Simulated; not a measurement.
# CH₅FOSi: one molecule under many settings

How do the results and run time of CH₅FOSi respond when the settings are drawn wide?

The runs use an electronic-structure code, Gaussian basis; the settings change from run to run.

## (1) The relaxed structure

The structure was relaxed beforehand with PBE0-D4 in a triple-zeta def2 set.

SMILES `OC[SiH2]F`, 9 atoms, charge 0, spin multiplicity 1.

Atoms are counted from 1 here; the program's logs count them from 0.

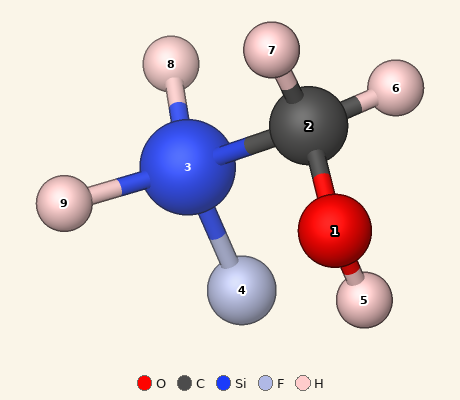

The structure; oxygen red, carbon dark grey, silicon blue, fluorine light blue, hydrogen pink; atoms are numbered from 1 in the order of the file.

As a file:

```
O    -0.0297    1.3716   -1.0686
C    -0.3942    0.7649    0.1647
Si    0.4358   -0.9041    0.3800
F     0.0525   -1.7660   -0.9226
H    -0.2746    0.7773   -1.7831
H    -1.4857    0.6786    0.2681
H    -0.0653    1.4433    0.9583
H    -0.0630   -1.6276    1.5779
H     1.9128   -0.7843    0.4083
```

## (2) B3LYP5/def2-mTZVPP

This run has multiplicity 3.

Input file in.yaml:

```yaml
crystal:
  periodic: [false, false, false]
  atoms:
    - {symbol: O, position_ang: [-0.029669, 1.371592, -1.068609]}
    - {symbol: C, position_ang: [-0.394214, 0.764940, 0.164666]}
    - {symbol: Si, position_ang: [0.435768, -0.904114, 0.380050]}
    - {symbol: F, position_ang: [0.052510, -1.765959, -0.922605]}
    - {symbol: H, position_ang: [-0.274593, 0.777323, -1.783130]}
    - {symbol: H, position_ang: [-1.485683, 0.678577, 0.268078]}
    - {symbol: H, position_ang: [-0.065319, 1.443270, 0.958292]}
    - {symbol: H, position_ang: [-0.063025, -1.627581, 1.577863]}
    - {symbol: H, position_ang: [1.912824, -0.784346, 0.408294]}
basis:
  gaussian: {orbitals: def2-mTZVPP}
magnetization: {spin_polarized: true, initial_magnetization: 2}
hamiltonian: {xc: {name: B3LYP5}}
output: {forces: true}
```

Launch:

```console
$ dft run in.yaml --threads 2 --pin off --events-out ev --progress --plain --max-ram 4352MiB
```

Standard output:

```text
Functional definition: B3LYP5
  name "B3LYP5"
  cite "Stephens, Devlin, Chabalowski & Frisch, J. Phys. Chem. 98, 11623 (1994) doi:10.1021/j100096a001"
  cite "Becke, Phys. Rev. A 38, 3098 (1988) doi:10.1103/PhysRevA.38.3098"
  cite "Lee, Yang & Parr, Phys. Rev. B 37, 785 (1988) doi:10.1103/PhysRevB.37.785"
  cite "Vosko, Wilk & Nusair, Can. J. Phys. 58, 1200 (1980) doi:10.1139/p80-159"
  parameter a0 = 0.2
  parameter ax = 0.72
  parameter ac = 0.81
  exchange = (1 - a0 - ax)*slater_x + ax*b88_x + a0*exact_x
  correlation = (1 - ac)*vwn5_c + ac*lyp_c
1026 factors; their error is unknown
mean field evaluation 1: about -13748.9285 eV, gradient 3.8e1 eV
mean field evaluation 2: about -13741.9050 eV, gradient 5.9e1 eV
mean field evaluation 4: about -13753.9794 eV, gradient 5.7e0 eV
mean field evaluation 8: about -13754.1018 eV, gradient 1.7e-1 eV
mean field evaluation 16: about -13754.1562 eV, gradient 1.2e-3 eV
mean field -13754.15620108 eV, -505.4559174876 hartree, gradient 2.2e-5 eV, S^2 2.004272; 2 other end points of the search recorded, 0 dependent functions left out
the calculation of the forces begins
reference -13754.15645030 eV, -505.4559266464 hartree; 22, 20 occupied and 97, 99 virtual orbitals, 1026 factors
Total energy: -13754.15645030 eV, -505.4559266464 hartree
Atom 0 at    -0.029669     1.371592    -1.068609 Å, force     0.871224     1.481517     1.310398 eV/Å
Atom 1 at    -0.394214     0.764940     0.164666 Å, force    -0.658747     2.518392     0.964934 eV/Å
Atom 2 at     0.435768    -0.904114     0.380050 Å, force     1.246671    -1.487962     1.103343 eV/Å
Atom 3 at     0.052510    -1.765959    -0.922605 Å, force    -0.431784    -0.680700    -0.651800 eV/Å
Atom 4 at    -0.274593     0.777323    -1.783130 Å, force    -0.872201    -1.293549    -1.908001 eV/Å
Atom 5 at    -1.485683     0.678577     0.268078 Å, force     0.018330    -1.001169    -0.174266 eV/Å
Atom 6 at    -0.065319     1.443270     0.958292 Å, force     0.415830     0.098503    -0.392750 eV/Å
Atom 7 at    -0.063025    -1.627581     1.577863 Å, force    -0.394013    -0.122538    -0.372434 eV/Å
Atom 8 at     1.912824    -0.784346     0.408294 Å, force    -0.195310     0.487505     0.120575 eV/Å
Dipole moment:    -0.271324     0.474792     0.098786 e Å
```

It took 4.8 s on 2 threads of Arm Neoverse V1, shared host.

Largest force 2.776 eV/Å, dipole 2.67 D, ⟨S²⟩ 2.004.

## (3) rPW86-PBE/def2-SVPD

in.yaml: that of step 2 with these lines changed.

```diff
@@ -13,5 +13,4 @@
 basis:
-  gaussian: {orbitals: def2-mTZVPP}
-magnetization: {spin_polarized: true, initial_magnetization: 2}
-hamiltonian: {xc: {name: B3LYP5}}
+  gaussian: {orbitals: def2-SVPD}
+hamiltonian: {xc: {name: rPW86-PBE}}
 output: {forces: true}
```

Launched as before.

Standard output:

```text
Functional definition: rPW86-PBE
  name "rPW86-PBE"
  cite "Murray, Lee & Langreth, J. Chem. Theory Comput. 5, 2754 (2009) doi:10.1021/ct900365q"
  cite "Perdew, Burke & Ernzerhof, Phys. Rev. Lett. 77, 3865 (1996) doi:10.1103/PhysRevLett.77.3865"
  parent pbe
  exchange = rpw86_x
  correlation = pbe_c
1087 factors; their error is unknown
mean field evaluation 1: about -13764.7016 eV, gradient 6.7e1 eV
mean field evaluation 2: about -13721.1174 eV, gradient 1.6e2 eV
mean field evaluation 4: about -13773.0324 eV, gradient 1.4e1 eV
mean field evaluation 8: about -13773.3653 eV, gradient 2.7e-1 eV
mean field evaluation 16: about -13773.3203 eV, gradient 4.9e-5 eV
mean field -13773.32033374 eV, -506.1601863732 hartree, gradient 4.9e-5 eV, S^2 0.000000; 0 other end points of the search recorded, 0 dependent functions left out
the calculation of the forces begins
reference -13773.32045391 eV, -506.1601907892 hartree; 21, 21 occupied and 109, 109 virtual orbitals, 1087 factors
Total energy: -13773.32045391 eV, -506.1601907892 hartree
Atom 0 at    -0.029669     1.371592    -1.068609 Å, force     0.261116     0.610740    -0.180307 eV/Å
Atom 1 at    -0.394214     0.764940     0.164666 Å, force    -0.049114    -0.068789     0.240006 eV/Å
Atom 2 at     0.435768    -0.904114     0.380050 Å, force     0.546257     0.725533     1.549126 eV/Å
Atom 3 at     0.052510    -1.765959    -0.922605 Å, force    -0.475265    -1.102880    -1.633051 eV/Å
Atom 4 at    -0.274593     0.777323    -1.783130 Å, force    -0.121085    -0.289097    -0.515819 eV/Å
Atom 5 at    -1.485683     0.678577     0.268078 Å, force    -0.431293    -0.019579     0.045158 eV/Å
Atom 6 at    -0.065319     1.443270     0.958292 Å, force     0.114730     0.260145     0.308970 eV/Å
Atom 7 at    -0.063025    -1.627581     1.577863 Å, force    -0.091325    -0.133510     0.194598 eV/Å
Atom 8 at     1.912824    -0.784346     0.408294 Å, force     0.245980     0.017437    -0.008682 eV/Å
Dipole moment:    -0.122907    -0.024348     0.234079 e Å
```

Wall time 6 s (2 threads of Arm Neoverse V1, shared host).

Largest force 2.027 eV/Å, dipole 1.28 D.

## (4) B2GP-PLYP/cc-pVTZ

Options: coordinates scaled by 1.05.

Input file in.yaml:

```yaml
crystal:
  periodic: [false, false, false]
  atoms:
    - {symbol: O, position_ang: [-0.031152, 1.440172, -1.122039]}
    - {symbol: C, position_ang: [-0.413925, 0.803187, 0.172899]}
    - {symbol: Si, position_ang: [0.457556, -0.949320, 0.399053]}
    - {symbol: F, position_ang: [0.055136, -1.854257, -0.968735]}
    - {symbol: H, position_ang: [-0.288323, 0.816189, -1.872286]}
    - {symbol: H, position_ang: [-1.559967, 0.712506, 0.281482]}
    - {symbol: H, position_ang: [-0.068584, 1.515434, 1.006207]}
    - {symbol: H, position_ang: [-0.066176, -1.708960, 1.656757]}
    - {symbol: H, position_ang: [2.008466, -0.823563, 0.428709]}
basis:
  gaussian: {orbitals: cc-pVTZ}
hamiltonian: {xc: {name: B2GP-PLYP}}
```

Same command.

Standard output:

```text
Functional definition: B2GP-PLYP
  name "B2GP-PLYP"
  cite "Karton, Tarnopolsky, Lamère, Schatz & Martin, J. Phys. Chem. A 112, 12868 (2008) doi:10.1021/jp801805p"
  cite "Becke, Phys. Rev. A 38, 3098 (1988) doi:10.1103/PhysRevA.38.3098"
  cite "Lee, Yang & Parr, Phys. Rev. B 37, 785 (1988) doi:10.1103/PhysRevB.37.785"
  parameter a = 0.65
  parameter c = 0.36
  exchange = (1 - a)*b88_x + a*exact_x
  correlation = (1 - c)*lyp_c + c*(mp2_os + mp2_ss)
1134 factors; integrals over basis functions are off by at most 1.1e-3 eV
mean field evaluation 1: about -13741.6896 eV, gradient 4.5e1 eV
mean field evaluation 2: about -13741.8122 eV, gradient 4.5e1 eV
mean field evaluation 4: about -13745.2786 eV, gradient 3.1e0 eV
mean field evaluation 8: about -13745.3080 eV, gradient 2.8e-1 eV
mean field evaluation 16: about -13745.3081 eV, gradient 5.1e-5 eV
mean field -13745.30814613 eV, -505.1307574656 hartree, gradient 2.9e-6 eV, S^2 0.000000; 0 other end points of the search recorded, 0 dependent functions left out
8 core orbitals not correlated: weight in the atoms' cores, before any rotation towards them, 1.000 or more for the frozen orbitals, at most 0.000 for the correlated occupied ones
reference -13745.30826016 eV, -505.1307616563 hartree; 13, 13 occupied and 173, 173 virtual orbitals, 1134 factors
second order -24.86753294 eV of doubles, -0.00000000 eV of singles
Total energy: -13754.26057202 eV, -505.4597530489 hartree
```

Run time: 6 s. Hardware: 2 threads of Arm Neoverse V1, shared host; peak memory 0.38 GiB.

## (5) B97M-V/aug-cc-pVTZ

Options: finite nuclei, a point charge of 1.00 e beside it, the search for lower states set to light.

Input file in.yaml:

```yaml
crystal:
  periodic: [false, false, false]
  atoms:
    - {symbol: O, position_ang: [-0.029669, 1.371592, -1.068609]}
    - {symbol: C, position_ang: [-0.394214, 0.764940, 0.164666]}
    - {symbol: Si, position_ang: [0.435768, -0.904114, 0.380050]}
    - {symbol: F, position_ang: [0.052510, -1.765959, -0.922605]}
    - {symbol: H, position_ang: [-0.274593, 0.777323, -1.783130]}
    - {symbol: H, position_ang: [-1.485683, 0.678577, 0.268078]}
    - {symbol: H, position_ang: [-0.065319, 1.443270, 0.958292]}
    - {symbol: H, position_ang: [-0.063025, -1.627581, 1.577863]}
    - {symbol: H, position_ang: [1.912824, -0.784346, 0.408294]}
basis:
  gaussian: {orbitals: aug-cc-pVTZ, nuclear_model: gaussian, point_charges: [{charge: 1.00, position_ang: [5.725, 0.006, -0.367]}]}
hamiltonian: {xc: {name: B97M-V}}
scf: {lower_state_search: light}
output: {forces: true}
```

Same command.

Standard output:

```text
Functional definition: B97M-V
  name "B97M-V"
  cite "Mardirossian & Head-Gordon, J. Chem. Phys. 142, 074111 (2015) doi:10.1063/1.4907719"
  cite "Becke, J. Chem. Phys. 107, 8554 (1997) doi:10.1063/1.475007"
  cite "Vydrov & Van Voorhis, J. Chem. Phys. 133, 244103 (2010) doi:10.1063/1.3521275"
  # Of w^i u^j: cxij and so on, Table III.
  parameter cx00 = 1.000
  parameter cx01 = 1.308
  parameter cx02 = 1.901
  parameter cx10 = 0.416
  parameter cx11 = 3.070
  parameter css00 = 1.000
  parameter css02 = -1.855
  parameter css10 = -5.668
  parameter css32 = -20.497
  parameter css42 = -20.364
  parameter cos00 = 1.000
  parameter cos01 = 1.573
  parameter cos03 = -6.298
  parameter cos10 = 2.535
  parameter cos32 = -6.427
  parameter b = 6.0
  parameter c = 0.01
  gx(w, u) = cx00 + cx01*u + cx02*u^2 + (cx10 + cx11*u)*w
  gss(w, u) = css00 + css02*u^2 + css10*w + (css32*w^3 + css42*w^4)*u^2
  gos(w, u) = cos00 + cos01*u + cos03*u^3 + cos10*w + cos32*w^3*u^2
  exchange = spin_sum(e_x_unif_s*gx(b97_w, b97_u_x))
  correlation = spin_sum(e_c_pw_mod_same_spin*gss(b97_w, b97_u_same))
      + integral(e_c_pw_mod_opposite_spin*gos(b97_w_opposite, b97_u_opposite)) + vv10(b, c)
1276 factors; their error is unknown
mean field evaluation 1: about -13753.1203 eV, gradient 6.3e1 eV
mean field evaluation 2: about -13693.7368 eV, gradient 1.4e2 eV
mean field evaluation 4: about -13760.2036 eV, gradient 1.1e1 eV
mean field evaluation 8: about -13760.5215 eV, gradient 1.0e-1 eV
mean field evaluation 16: about -13760.4956 eV, gradient 3.8e-4 eV
mean field -13760.49558512 eV, -505.6888855542 hartree, gradient 6.4e-5 eV, S^2 0.000000; 0 other end points of the search recorded, 0 dependent functions left out
the calculation of the forces begins
reference -13760.49568434 eV, -505.6888892005 hartree; 21, 21 occupied and 282, 282 virtual orbitals, 1276 factors
Total energy: -13760.49568434 eV, -505.6888892005 hartree
Atom 0 at    -0.029669     1.371592    -1.068609 Å, force     0.171718    -0.031165    -0.210445 eV/Å
Atom 1 at    -0.394214     0.764940     0.164666 Å, force    -0.040062     0.009713     0.319816 eV/Å
Atom 2 at     0.435768    -0.904114     0.380050 Å, force    -0.801068    -0.076277     0.029699 eV/Å
Atom 3 at     0.052510    -1.765959    -0.922605 Å, force     0.220397     0.093174     0.075547 eV/Å
Atom 4 at    -0.274593     0.777323    -1.783130 Å, force    -0.070969     0.094101     0.070649 eV/Å
Atom 5 at    -1.485683     0.678577     0.268078 Å, force     0.262050    -0.019423    -0.007231 eV/Å
Atom 6 at    -0.065319     1.443270     0.958292 Å, force    -0.120416    -0.101769    -0.186078 eV/Å
Atom 7 at    -0.063025    -1.627581     1.577863 Å, force     0.175516     0.016290    -0.047626 eV/Å
Atom 8 at     1.912824    -0.784346     0.408294 Å, force     0.280947     0.021775    -0.040415 eV/Å
Dipole moment:    -0.372145    -0.006829     0.213330 e Å
```

It took 25 s on 2 threads of Arm Neoverse V1, shared host; peak memory 0.5 GiB.

Largest force 0.805 eV/Å, dipole 2.06 D.

## (6) r2SCAN/def2-SVP

Set apart from the defaults: atoms shaken by 0.03 Å, high accuracy, the search for lower states set to light.

Input file in.yaml:

```yaml
crystal:
  periodic: [false, false, false]
  atoms:
    - {symbol: O, position_ang: [-0.051149, 1.380949, -1.066100]}
    - {symbol: C, position_ang: [-0.364605, 0.771481, 0.157363]}
    - {symbol: Si, position_ang: [0.421877, -0.834393, 0.382080]}
    - {symbol: F, position_ang: [0.029033, -1.787669, -0.925186]}
    - {symbol: H, position_ang: [-0.291031, 0.724300, -1.799753]}
    - {symbol: H, position_ang: [-1.487852, 0.723842, 0.268527]}
    - {symbol: H, position_ang: [-0.045209, 1.439763, 0.950324]}
    - {symbol: H, position_ang: [-0.053294, -1.619491, 1.584174]}
    - {symbol: H, position_ang: [1.901888, -0.795401, 0.459317]}
basis:
  gaussian: {orbitals: def2-SVP}
hamiltonian: {xc: {name: r2SCAN}}
accuracy: high
scf: {lower_state_search: light}
output: {forces: true}
```

The command is unchanged.

Standard output:

```text
Functional definition: r2SCAN
  name "r2SCAN"
  cite "Furness, Kaplan, Ning, Perdew & Sun, J. Phys. Chem. Lett. 11, 8208 (2020) doi:10.1021/acs.jpclett.0c02405"
  cite "Furness, Kaplan, Ning, Perdew & Sun, J. Phys. Chem. Lett. 11, 9248 (2020) doi:10.1021/acs.jpclett.0c03077"
  parent r2scan
  parameter k0 = 0.174
  parameter k1 = 0.065
  parameter a1 = 4.9479
  exchange = r2scan_x(k0 = k0, k1 = k1, a1 = a1)
  correlation = r2scan_c
1925 factors; integrals over basis functions are off by at most 3.8e-9 eV
mean field evaluation 1: about -13744.8011 eV, gradient 5.3e1 eV
mean field evaluation 2: about -13736.2049 eV, gradient 8.5e1 eV
mean field evaluation 4: about -13750.1574 eV, gradient 4.1e0 eV
mean field evaluation 8: about -13750.1912 eV, gradient 2.2e-1 eV
mean field evaluation 16: about -13750.1912 eV, gradient 1.4e-5 eV
mean field -13750.19124966 eV, -505.3102082106 hartree, gradient 7.8e-9 eV, S^2 0.000000; 0 other end points of the search recorded, 0 dependent functions left out
the calculation of the forces begins
reference -13750.19125039 eV, -505.3102082374 hartree; 21, 21 occupied and 64, 64 virtual orbitals, 1925 factors
Total energy: -13750.19125039 eV, -505.3102082374 hartree
Atom 0 at    -0.051149     1.380949    -1.066100 Å, force     0.057292    -1.005560    -2.179920 eV/Å
Atom 1 at    -0.364605     0.771481     0.157363 Å, force    -1.914970     0.860770    -0.209329 eV/Å
Atom 2 at     0.421877    -0.834393     0.382080 Å, force     0.412415    -2.690998     0.088099 eV/Å
Atom 3 at     0.029033    -1.787669    -0.925186 Å, force     0.171008     0.709138     0.455849 eV/Å
Atom 4 at    -0.291031     0.724300    -1.799753 Å, force     0.460749     1.290422     1.424869 eV/Å
Atom 5 at    -1.487852     0.723842     0.268527 Å, force     0.478785    -0.221463     0.236945 eV/Å
Atom 6 at    -0.045209     1.439763     0.950324 Å, force     0.241901     0.466374     0.511001 eV/Å
Atom 7 at    -0.053294    -1.619491     1.584174 Å, force    -0.033599     0.381570    -0.176958 eV/Å
Atom 8 at     1.901888    -0.795401     0.459317 Å, force     0.126418     0.209747    -0.150556 eV/Å
Dipole moment:    -0.124725     0.081766     0.200808 e Å
```

It took 7.5 s on 2 threads of Arm Neoverse V1, shared host.

Largest force 2.724 eV/Å, dipole 1.20 D.

## (7) B97M-V/6-31G*

Set apart from the defaults: unrestricted orbitals, the search for lower states set to full.

Input file in.yaml:

```yaml
crystal:
  periodic: [false, false, false]
  atoms:
    - {symbol: O, position_ang: [-0.029669, 1.371592, -1.068609]}
    - {symbol: C, position_ang: [-0.394214, 0.764940, 0.164666]}
    - {symbol: Si, position_ang: [0.435768, -0.904114, 0.380050]}
    - {symbol: F, position_ang: [0.052510, -1.765959, -0.922605]}
    - {symbol: H, position_ang: [-0.274593, 0.777323, -1.783130]}
    - {symbol: H, position_ang: [-1.485683, 0.678577, 0.268078]}
    - {symbol: H, position_ang: [-0.065319, 1.443270, 0.958292]}
    - {symbol: H, position_ang: [-0.063025, -1.627581, 1.577863]}
    - {symbol: H, position_ang: [1.912824, -0.784346, 0.408294]}
basis:
  gaussian: {orbitals: "6-31G*"}
magnetization: {spin_polarized: true, initial_magnetization: 0}
hamiltonian: {xc: {name: B97M-V}}
scf: {lower_state_search: full}
output: {forces: true}
```

Launched as before.

Standard output:

```text
Functional definition: B97M-V
  name "B97M-V"
  cite "Mardirossian & Head-Gordon, J. Chem. Phys. 142, 074111 (2015) doi:10.1063/1.4907719"
  cite "Becke, J. Chem. Phys. 107, 8554 (1997) doi:10.1063/1.475007"
  cite "Vydrov & Van Voorhis, J. Chem. Phys. 133, 244103 (2010) doi:10.1063/1.3521275"
  # Of w^i u^j: cxij and so on, Table III.
  parameter cx00 = 1.000
  parameter cx01 = 1.308
  parameter cx02 = 1.901
  parameter cx10 = 0.416
  parameter cx11 = 3.070
  parameter css00 = 1.000
  parameter css02 = -1.855
  parameter css10 = -5.668
  parameter css32 = -20.497
  parameter css42 = -20.364
  parameter cos00 = 1.000
  parameter cos01 = 1.573
  parameter cos03 = -6.298
  parameter cos10 = 2.535
  parameter cos32 = -6.427
  parameter b = 6.0
  parameter c = 0.01
  gx(w, u) = cx00 + cx01*u + cx02*u^2 + (cx10 + cx11*u)*w
  gss(w, u) = css00 + css02*u^2 + css10*w + (css32*w^3 + css42*w^4)*u^2
  gos(w, u) = cos00 + cos01*u + cos03*u^3 + cos10*w + cos32*w^3*u^2
  exchange = spin_sum(e_x_unif_s*gx(b97_w, b97_u_x))
  correlation = spin_sum(e_c_pw_mod_same_spin*gss(b97_w, b97_u_same))
      + integral(e_c_pw_mod_opposite_spin*gos(b97_w_opposite, b97_u_opposite)) + vv10(b, c)
860 factors; their error is unknown
mean field evaluation 1: about -13751.9925 eV, gradient 3.6e1 eV
mean field evaluation 2: about -13744.5205 eV, gradient 5.7e1 eV
mean field evaluation 4: about -13756.7152 eV, gradient 2.7e0 eV
mean field evaluation 8: about -13756.7450 eV, gradient 5.0e-2 eV
mean field evaluation 16: about -13751.9239 eV, gradient 3.6e1 eV
mean field -13756.67850346 eV, -505.5486103906 hartree, gradient 3.6e-5 eV, S^2 0.000000; 0 other end points of the search recorded, 0 dependent functions left out
the calculation of the forces begins
reference -13756.67854750 eV, -505.5486120091 hartree; 21, 21 occupied and 53, 53 virtual orbitals, 860 factors
Total energy: -13756.67854750 eV, -505.5486120091 hartree
Atom 0 at    -0.029669     1.371592    -1.068609 Å, force     0.226500     0.349612     0.069082 eV/Å
Atom 1 at    -0.394214     0.764940     0.164666 Å, force    -0.040386    -0.163800     0.124127 eV/Å
Atom 2 at     0.435768    -0.904114     0.380050 Å, force     0.011804     0.015607    -0.048795 eV/Å
Atom 3 at     0.052510    -1.765959    -0.922605 Å, force    -0.069263    -0.066997    -0.196161 eV/Å
Atom 4 at    -0.274593     0.777323    -1.783130 Å, force    -0.130366    -0.235547    -0.064890 eV/Å
Atom 5 at    -1.485683     0.678577     0.268078 Å, force    -0.038574     0.031818     0.019456 eV/Å
Atom 6 at    -0.065319     1.443270     0.958292 Å, force    -0.035968     0.045897    -0.102737 eV/Å
Atom 7 at    -0.063025    -1.627581     1.577863 Å, force    -0.010933    -0.022640     0.136542 eV/Å
Atom 8 at     1.912824    -0.784346     0.408294 Å, force     0.087186     0.046049     0.063376 eV/Å
Dipole moment:    -0.150207    -0.024953     0.188777 e Å
```

It took 11 s on 2 threads of Arm Neoverse V1, shared host.

Largest force 0.422 eV/Å, dipole 1.16 D, ⟨S²⟩ 0.000.

(Continued in part 2 of 2.)
